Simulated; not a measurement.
**Molecular dynamics of C2H5ClOSi (part 1 of 2)**

C2H5ClOSi, SMILES OC1(Cl)C[SiH2]1, computed with RKS PBE-d4/6-31G*.

The geometry comes from this level: PBE0-D4/def2-TZVP. Figures and captions count atoms from 1; the log counts them from 0 in places.

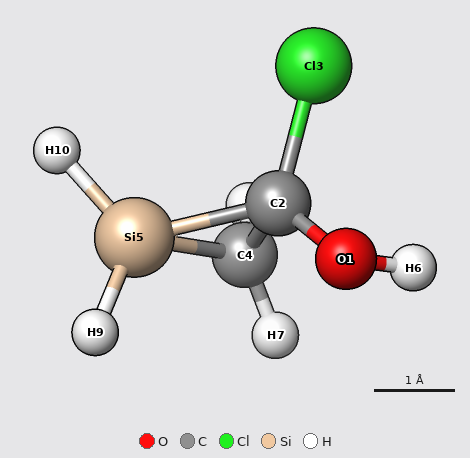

The starting structure (ball-and-stick view, seen at a tilt; atoms are numbered from 1 in the order of the input). Bond lengths as drawn: C–C 1.53 Å, C–Cl 1.79 Å, C–H 1.08 to 1.09 Å, C–O 1.37 Å, C–Si 1.86 to 1.87 Å, H–O 0.97 Å and H–Si 1.47 to 1.48 Å.

## Input
```yaml
crystal:
  periodic: [false, false, false]
  atoms:
    - {symbol: O, position_ang: [-0.507337, 0.656016, 1.608924]}
    - {symbol: C, position_ang: [0.297868, 0.277498, 0.568554]}
    - {symbol: Cl, position_ang: [2.044532, 0.303677, 0.974029]}
    - {symbol: C, position_ang: [-0.102562, -0.963570, -0.236034]}
    - {symbol: Si, position_ang: [-0.172585, 0.635874, -1.192935]}
    - {symbol: H, position_ang: [-0.496636, -0.043596, 2.275495]}
    - {symbol: H, position_ang: [-1.051638, -1.396394, 0.070939]}
    - {symbol: H, position_ang: [0.671925, -1.696306, -0.433523]}
    - {symbol: H, position_ang: [-1.497744, 1.223948, -1.474714]}
    - {symbol: H, position_ang: [0.897479, 0.951653, -2.157734]}
basis:
  gaussian: {orbitals: "6-31G*"}
hamiltonian: {xc: {name: PBE}, dispersion: d4}
md: {timestep: 0.5 fs, n_steps: 20, ensemble: nvt_langevin, temperature: 300, initial_velocities: maxwell_boltzmann, friction: 0.01, seed: 347}
```

Run on 4 threads of Arm Neoverse V1, 23 GiB of memory available, shared host.

Launched with:
```bash
dft run in.yaml --threads 4 --pin off --events-out ev --progress --plain --max-ram 10444MiB
```

## Log
```
Functional definition: PBE
  name "PBE"
  cite "Perdew, Burke & Ernzerhof, Phys. Rev. Lett. 77, 3865 (1996) doi:10.1103/PhysRevLett.77.3865"
  parent pbe
  parameter kappa = 0.804
  parameter beta = 0.06672455060314922
  exchange = pbe_x(kappa = kappa, mu = beta*pi^2/3)
  correlation = pbe_c(beta = beta)
1118 factors; their error is unknown
mean field evaluation 1: about -24577.5143 eV, gradient 6.2e1 eV
mean field evaluation 2: about -24553.5176 eV, gradient 1.1e2 eV
mean field evaluation 4: about -24585.8595 eV, gradient 8.8e0 eV
mean field evaluation 8: about -24585.9556 eV, gradient 3.1e-1 eV
mean field evaluation 16: about -24585.9558 eV, gradient 1.7e-4 eV
mean field -24585.95581581 eV, -903.5172112716 hartree, gradient 2.4e-5 eV, S^2 0.000000; 0 other end points of the search recorded, 0 dependent functions left out
the calculation of the forces begins
reference -24585.95584824 eV, -903.5172124635 hartree; 28, 28 occupied and 65, 65 virtual orbitals, 1118 factors
md step     0: t =     0.00 fs  T =   270.0 K  F+E_penalty+E_count = -24586.20307114 eV  E_kin = 0.349002 eV  (29 SCF iters)
these checks for a lower state are left out or cut short: starts, cluster_reference, orbital_swaps, neighbouring_geometries, increment
1118 factors; their error is unknown
mean field -24585.94805875 eV, -903.5169262048 hartree, gradient 2.6e-5 eV, S^2 0.000000; 0 other end points of the search recorded, 0 dependent functions left out
[... from here on the field's lines of each further geometry are left out, up to the last ...]
md step     1: t =     0.50 fs  T =   268.0 K  F+E_penalty+E_count = -24586.19535707 eV  E_kin = 0.346391 eV  (32 SCF iters, 3 dispersion substeps)
md step     2: t =     1.00 fs  T =   259.7 K  F+E_penalty+E_count = -24586.18028897 eV  E_kin = 0.335640 eV  (32 SCF iters, 3 dispersion substeps)
md step     3: t =     1.50 fs  T =   249.9 K  F+E_penalty+E_count = -24586.16004174 eV  E_kin = 0.323075 eV  (32 SCF iters, 3 dispersion substeps)
md step     4: t =     2.00 fs  T =   233.0 K  F+E_penalty+E_count = -24586.13891608 eV  E_kin = 0.301181 eV  (32 SCF iters, 3 dispersion substeps)
md step     5: t =     2.50 fs  T =   234.3 K  F+E_penalty+E_count = -24586.12146841 eV  E_kin = 0.302823 eV  (32 SCF iters, 3 dispersion substeps)
md step     6: t =     3.00 fs  T =   240.5 K  F+E_penalty+E_count = -24586.10920135 eV  E_kin = 0.310874 eV  (32 SCF iters, 3 dispersion substeps)
md step     7: t =     3.50 fs  T =   247.1 K  F+E_penalty+E_count = -24586.10300350 eV  E_kin = 0.319379 eV  (33 SCF iters, 3 dispersion substeps)
md step     8: t =     4.00 fs  T =   243.3 K  F+E_penalty+E_count = -24586.10139015 eV  E_kin = 0.314511 eV  (33 SCF iters, 3 dispersion substeps)
md step     9: t =     4.50 fs  T =   239.0 K  F+E_penalty+E_count = -24586.10301668 eV  E_kin = 0.308996 eV  (33 SCF iters, 3 dispersion substeps)
md step    10: t =     5.00 fs  T =   240.8 K  F+E_penalty+E_count = -24586.10609189 eV  E_kin = 0.311266 eV  (33 SCF iters, 3 dispersion substeps)
md step    11: t =     5.50 fs  T =   235.7 K  F+E_penalty+E_count = -24586.10826841 eV  E_kin = 0.304612 eV  (33 SCF iters, 3 dispersion substeps)
md step    12: t =     6.00 fs  T =   234.9 K  F+E_penalty+E_count = -24586.10830893 eV  E_kin = 0.303643 eV  (33 SCF iters, 3 dispersion substeps)
md step    13: t =     6.50 fs  T =   219.5 K  F+E_penalty+E_count = -24586.10444930 eV  E_kin = 0.283768 eV  (32 SCF iters, 3 dispersion substeps)
md step    14: t =     7.00 fs  T =   223.7 K  F+E_penalty+E_count = -24586.09679809 eV  E_kin = 0.289100 eV  (33 SCF iters, 3 dispersion substeps)
md step    15: t =     7.50 fs  T =   213.4 K  F+E_penalty+E_count = -24586.08787230 eV  E_kin = 0.275843 eV  (33 SCF iters, 3 dispersion substeps)
md step    16: t =     8.00 fs  T =   212.8 K  F+E_penalty+E_count = -24586.08187253 eV  E_kin = 0.275014 eV  (33 SCF iters, 3 dispersion substeps)
md step    17: t =     8.50 fs  T =   211.1 K  F+E_penalty+E_count = -24586.08027288 eV  E_kin = 0.272864 eV  (30 SCF iters, 3 dispersion substeps)
md step    18: t =     9.00 fs  T =   205.9 K  F+E_penalty+E_count = -24586.08152687 eV  E_kin = 0.266100 eV  (33 SCF iters, 3 dispersion substeps)
md step    19: t =     9.50 fs  T =   214.6 K  F+E_penalty+E_count = -24586.08495900 eV  E_kin = 0.277366 eV  (33 SCF iters, 3 dispersion substeps)
the calculation of the forces begins
reference -24585.84214429 eV, -903.5130339203 hartree; 28, 28 occupied and 65, 65 virtual orbitals, 1118 factors
1118 factors; their error is unknown
mean field evaluation 192: about -24585.8421 eV, gradient 5.0e-2 eV
mean field -24585.84211207 eV, -903.5130327364 hartree, gradient 2.7e-5 eV, S^2 0.000000; 1 other end points of the search recorded, 0 dependent functions left out
the calculation of the forces begins
reference -24585.84214429 eV, -903.5130339203 hartree; 28, 28 occupied and 65, 65 virtual orbitals, 1118 factors
md step    20: t =    10.00 fs  T =   223.4 K  F+E_penalty+E_count = -24586.08724607 eV  E_kin = 0.288815 eV  (29 SCF iters, 3 dispersion substeps)
```

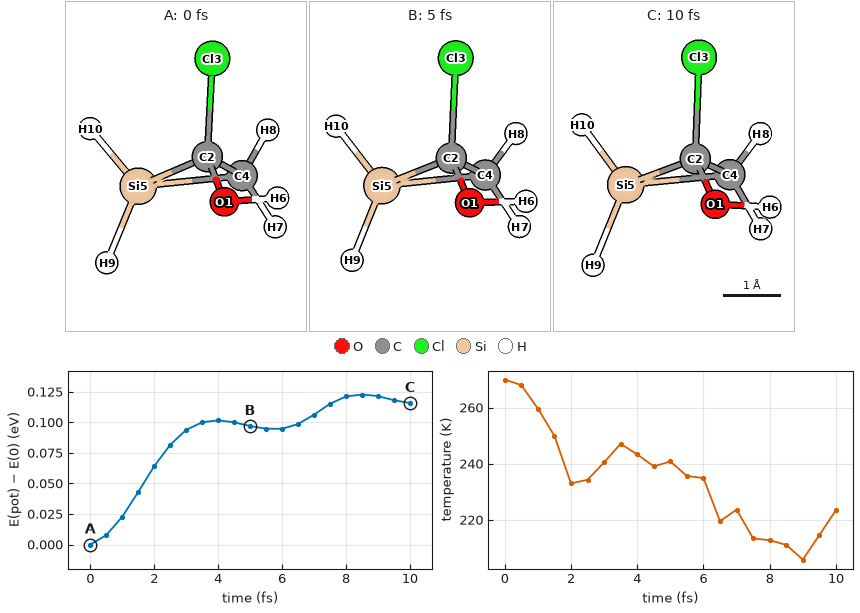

Frames of the molecular dynamics (ball-and-stick, seen at a tilt) above the curves, on which the letters mark them. The trajectory kept here has 21 frames over 10 fs. The temperature starts at 270 K, ranges from 206 to 270 K and averages 221 K over the second half. The potential energy ends 0.116 eV above its first value. After an unweighted best fit of the last frame on the first, the root-mean-square displacement is 0.09 Å, and H6 has moved furthest (0.16 Å).

```
Total energy: -24586.08727828 eV, -903.5220424284 hartree
Atom 0 at    -0.562405     0.671202     1.683978 Å, force     0.482783     0.019942    -0.882816 eV/Å
Atom 1 at     0.261170     0.318336     0.619634 Å, force     0.123863    -0.756260    -0.661007 eV/Å
Atom 2 at     2.061940     0.307894     0.958879 Å, force     0.171304     0.213026     0.328804 eV/Å
Atom 3 at    -0.081220    -0.969496    -0.236422 Å, force    -1.192972     0.144358     0.882436 eV/Å
Atom 4 at    -0.126873     0.624024    -1.209897 Å, force    -0.840191     0.446078    -0.342620 eV/Å
Atom 5 at    -0.682643    -0.150722     2.194002 Å, force    -0.053028    -0.280505     0.416451 eV/Å
Atom 6 at    -1.084240    -1.335647     0.077974 Å, force     0.241999     0.028351    -0.284022 eV/Å
Atom 7 at     0.603864    -1.805624    -0.418298 Å, force     0.308428     0.264826     0.217406 eV/Å
Atom 8 at    -1.517709     1.171448    -1.623139 Å, force     0.812037    -0.271104     0.208855 eV/Å
Atom 9 at     0.987545     0.818789    -2.187343 Å, force    -0.054224     0.191288     0.116513 eV/Å
Dipole moment:    -0.353036    -0.353545    -0.135031 e Å
```

## Trajectory as extended XYZ (Å, eV, eV/Å), 21 frames, from step=0 to step=20
```
10
Properties=species:S:1:pos:R:3:forces:R:3 step=0 time_fs=0.0 energy=-24586.20307 temperature=270.0
O    -0.5073    0.6560    1.6089   -0.4348   0.9647  -0.2044
C     0.2979    0.2775    0.5686   -0.1898  -0.1544   0.1082
Cl    2.0445    0.3037    0.9740    0.8149   0.0206   0.1726
C    -0.1026   -0.9636   -0.2360    0.0365  -0.1886   0.0842
Si   -0.1726    0.6359   -1.1929   -0.1440   0.3619  -0.4370
H    -0.4966   -0.0436    2.2755    0.0400  -0.6847   0.5412
H    -1.0516   -1.3964    0.0709   -0.3231  -0.1792   0.0898
H     0.6719   -1.6963   -0.4335    0.2524  -0.2991  -0.1126
H    -1.4977    1.2239   -1.4747   -0.2561   0.1038  -0.0608
H     0.8975    0.9517   -2.1577    0.2042   0.0549  -0.1812
10
Properties=species:S:1:pos:R:3:forces:R:3 step=1 time_fs=0.5 energy=-24586.19536 temperature=268.0
O    -0.5093    0.6573    1.6117   -0.4174   0.7073   0.0001
C     0.2956    0.2803    0.5716   -0.1321  -0.2211  -0.0245
Cl    2.0444    0.3034    0.9733    0.8009   0.0327   0.1845
C    -0.1017   -0.9630   -0.2374   -0.0196   0.0783   0.1396
Si   -0.1707    0.6353   -1.1940    0.1106   0.2364  -0.3398
H    -0.5044   -0.0563    2.2724    0.0212  -0.4541   0.3565
H    -1.0433   -1.3939    0.0726   -0.5621  -0.2366   0.1401
H     0.6562   -1.7022   -0.4339    0.5067  -0.4320  -0.1483
H    -1.4821    1.2143   -1.4794   -0.5262   0.2258  -0.1206
H     0.9016    0.9458   -2.1567    0.2180   0.0634  -0.1876
10
Properties=species:S:1:pos:R:3:forces:R:3 step=2 time_fs=1.0 energy=-24586.18029 temperature=259.7
O    -0.5113    0.6586    1.6144   -0.4093   0.3571   0.2835
C     0.2931    0.2832    0.5749   -0.0615  -0.2855  -0.1633
Cl    2.0443    0.3032    0.9726    0.7865   0.0458   0.1970
C    -0.1004   -0.9623   -0.2388   -0.0765   0.2861   0.1963
Si   -0.1687    0.6348   -1.1949    0.3452   0.1224  -0.2469
H    -0.5114   -0.0708    2.2715    0.0061  -0.1299   0.0996
H    -1.0363   -1.3908    0.0752   -0.7538  -0.2784   0.1752
H     0.6422   -1.7092   -0.4347    0.7074  -0.5270  -0.1704
H    -1.4682    1.2056   -1.4845   -0.7734   0.3367  -0.1789
H     0.9061    0.9396   -2.1556    0.2292   0.0727  -0.1920
10
Properties=species:S:1:pos:R:3:forces:R:3 step=3 time_fs=1.5 energy=-24586.16004 temperature=249.9
O    -0.5133    0.6598    1.6172   -0.4054   0.0045   0.5589
C     0.2906    0.2862    0.5784    0.0154  -0.3544  -0.3030
Cl    2.0445    0.3031    0.9718    0.7692   0.0605   0.2098
C    -0.0989   -0.9616   -0.2401   -0.1481   0.4179   0.2602
Si   -0.1666    0.6342   -1.1958    0.5438   0.0218  -0.1565
H    -0.5172   -0.0848    2.2718   -0.0040   0.1986  -0.1503
H    -1.0314   -1.3877    0.0787   -0.8706  -0.2922   0.1866
H     0.6300   -1.7174   -0.4364    0.8458  -0.5734  -0.1751
H    -1.4564    1.1973   -1.4898   -0.9874   0.4331  -0.2335
H     0.9104    0.9326   -2.1548    0.2415   0.0837  -0.1970
10
Properties=species:S:1:pos:R:3:forces:R:3 step=4 time_fs=2.0 energy=-24586.13892 temperature=233.0
O    -0.5152    0.6611    1.6200   -0.4060  -0.3057   0.7920
C     0.2881    0.2892    0.5821    0.0914  -0.4273  -0.4404
Cl    2.0449    0.3030    0.9709    0.7490   0.0755   0.2224
C    -0.0973   -0.9611   -0.2414   -0.2273   0.4479   0.3314
Si   -0.1645    0.6335   -1.1966    0.7135  -0.0632  -0.0764
H    -0.5228   -0.0975    2.2724   -0.0092   0.4873  -0.3590
H    -1.0291   -1.3853    0.0822   -0.8997  -0.2720   0.1717
H     0.6201   -1.7270   -0.4386    0.9057  -0.5522  -0.1596
H    -1.4467    1.1889   -1.4956   -1.1676   0.5142  -0.2828
H     0.9148    0.9249   -2.1545    0.2501   0.0956  -0.1993
10
Properties=species:S:1:pos:R:3:forces:R:3 step=5 time_fs=2.5 energy=-24586.12147 temperature=234.3
O    -0.5168    0.6624    1.6232   -0.4081  -0.5665   0.9721
C     0.2857    0.2920    0.5858    0.1636  -0.4930  -0.5761
Cl    2.0454    0.3029    0.9698    0.7296   0.0900   0.2352
C    -0.0958   -0.9606   -0.2425   -0.2937   0.3448   0.4016
Si   -0.1625    0.6328   -1.1974    0.8577  -0.1280  -0.0159
H    -0.5287   -0.1092    2.2722   -0.0121   0.7257  -0.5155
H    -1.0292   -1.3842    0.0862   -0.8439  -0.2170   0.1291
H     0.6126   -1.7388   -0.4408    0.8695  -0.4366  -0.1190
H    -1.4396    1.1804   -1.5017   -1.3040   0.5761  -0.3244
H     0.9196    0.9167   -2.1553    0.2412   0.1044  -0.1871
10
Properties=species:S:1:pos:R:3:forces:R:3 step=6 time_fs=3.0 energy=-24586.10920 temperature=240.5
O    -0.5187    0.6635    1.6268   -0.4032  -0.7600   1.0754
C     0.2834    0.2948    0.5897    0.2265  -0.5471  -0.7041
Cl    2.0459    0.3029    0.9688    0.7079   0.1039   0.2479
C    -0.0945   -0.9598   -0.2434   -0.3250   0.1476   0.4632
Si   -0.1605    0.6320   -1.1983    0.9667  -0.1620   0.0160
H    -0.5354   -0.1197    2.2699   -0.0143   0.8932  -0.6027
H    -1.0309   -1.3830    0.0901   -0.7494  -0.1489   0.0741
H     0.6069   -1.7522   -0.4428    0.7624  -0.2478  -0.0602
H    -1.4355    1.1723   -1.5079   -1.3810   0.6124  -0.3538
H     0.9251    0.9083   -2.1578    0.2094   0.1087  -0.1558
```

Timing: the run behind this (10 atoms in its input) took 22 s of wall time on 4 threads of Arm Neoverse V1. The machine was shared, so the time is rough. The program was a development build.
